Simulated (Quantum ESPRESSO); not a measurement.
# Li₂O: infrared lines

Li₂O in the cubic space group Fm3̄m; a = 4.491 Å. Zone-centre modes computed with LDA in Quantum ESPRESSO (a plane-wave cutoff of 1143 eV and 12 × 12 × 12 k-points), at the computed lattice constants. Each line is drawn with a width of 10 cm⁻¹, chosen for the plot; the lines are those of transverse modes, and the longitudinal ones of polar modes lie higher.

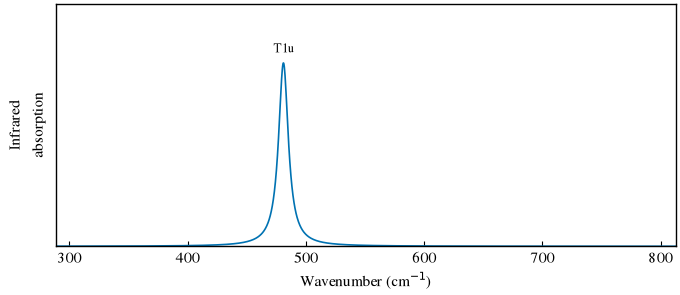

Of the 9 modes at the zone centre three are acoustic. The other 6 lie at two frequencies. Only the T1u mode at 481.1 cm⁻¹ shows in the infrared spectrum.

| frequency (cm⁻¹) | modes | symmetry | infrared (strongest = 100) |
| --- | --- | --- | --- |
| 481.1 | 3 | T1u | 100 |
| 562.8 | 3 | T2g | 0 |

Measured cost of this study's runs, whether or not they are used above (LDA, Li2O, 3 atoms, k-mesh 12×12×12, cutoff 84 Ry), on shared hosts:

| program | run | hardware | wall time |
| --- | --- | --- | --- |
| Quantum ESPRESSO's pw.x | SCF | 4 MPI ranks of AMD EPYC 7R43 (Zen 3) | 7.8 s |
| Quantum ESPRESSO's ph.x | phonons by linear response | 4 MPI ranks of AMD EPYC 7R43 (Zen 3) | 90 s |
| Quantum ESPRESSO's dynmat.x | zone-centre modes, IR and Raman | 1 thread of AMD EPYC 7R43 (Zen 3) | 0.78 s |

Each time is that of one step. Some steps read the files of earlier runs, which need not all be listed here.

[This study's Quantum ESPRESSO runs used version 7.5.]
